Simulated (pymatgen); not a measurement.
# What a change of the lattice constants does to the lines of Rb₃Sb

Rb₃Sb in the hexagonal space group P6₃/mmc; a = 6.375 Å and c = 11.267 Å (computed by DFT). Kinematic patterns for X-rays of 0.4138 Å, computed for this cell and for copies with all axes scaled by −2.0 % and +1.0 %.

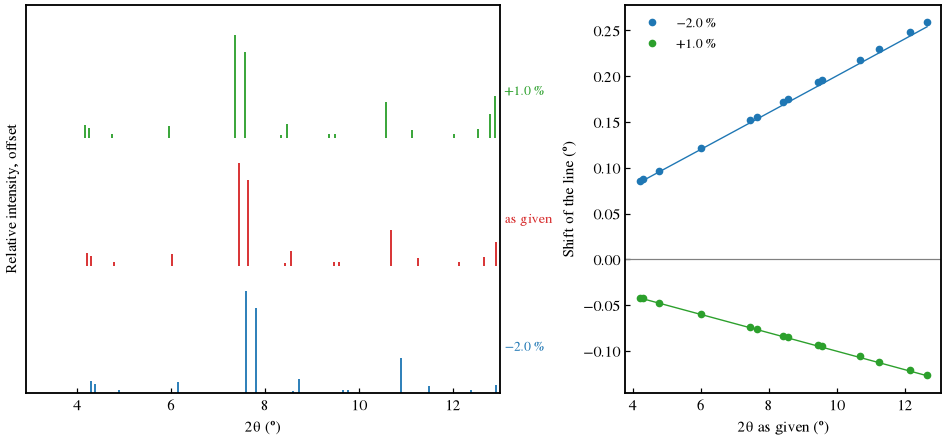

When every axis shrinks by 2.0 %, (002) at 4.21° moves by 0.09° and (006) at 12.65° by 0.26°. Differentiating Bragg's law gives Δ(2θ) = −2 tan θ · Δd/d (the curves on the right), so the same strain shifts lines at high angles most. That's why lattice constants are best taken from them. The structure is taken as given: this run doesn't tell whether it is the form that the compound takes at room conditions.

Wall times of the underlying runs (pymatgen, X-ray powder pattern, Rb3Sb): 3 runs, 1.5 s each, on 1 thread of Arm Neoverse V1, shared host.
